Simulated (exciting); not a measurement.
Two BSE runs for the Cd L₃ edge of CdCl2, space group R-3m. Run A: exciting, all-electron LAPW+lo, LDA, exchange and screened direct term (singlet BSE), 3×3×3 shifted k points, 27 conduction bands, |G+q| up to 3 bohr⁻¹ (2 in the exchange term), full RPA screening with nempty = 53, Lorentzian half width 1.25 eV. Run B has a fault in its input.

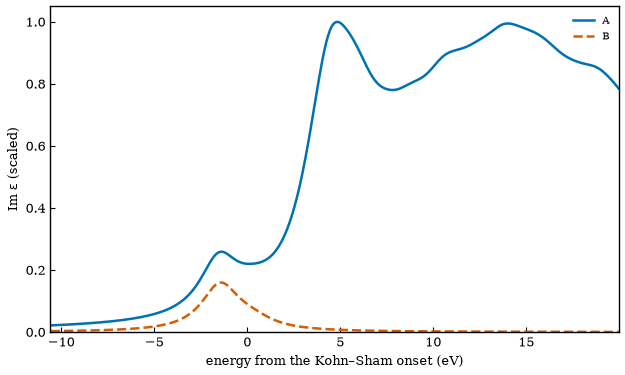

Energy from the Kohn–Sham onset, core level to the lowest empty state found on the meshes used; one zero for both, scaled to A's maximum.

The database entry behind the starting cell has ideal inner coordinates that were not refined, so it need not match the best structure at ambient conditions.

Question: What most likely went wrong in run B?

Far too few conduction bands in the BSE (conduction bands from 27 to 1). The spectrum differs from run A by 99 % r.m.s. The highest maximum lies at -1.4 eV (0.16), against 4.8 eV (1.00). The first bright state moves from -1.54 to -1.46 eV. Transitions to the missing bands are absent and can't mix into the lines that are left. Other settings could leave a like mark; this is the change that was made.

Wall times in the study that this comes from, which may hold more runs than are used here (exciting, LDA, LAPW, CdCl2, 3 atoms), all on 2 MPI ranks of Intel Xeon at 2.50GHz (Skylake/Cascade Lake), shared host:

| run | k-mesh | empty bands | runs | wall time |
| --- | --- | --- | --- | --- |
| SCF | 4×4×4 | – | 2 | 87 to 99 s each |
| core-level BSE | 3×3×3 | 27 | 1 | 28 min |
| core-level BSE, from stored matrix elements (altered settings) | 3×3×3 | 1 | 1 | 2.4 min |

Each time is that of one step. Some steps read the files of earlier runs, which need not all be listed here.

[Hosts, paths, dates, database ids (printed as entryN), source tags and the programs' standing remarks are cut or masked in the printed files.]
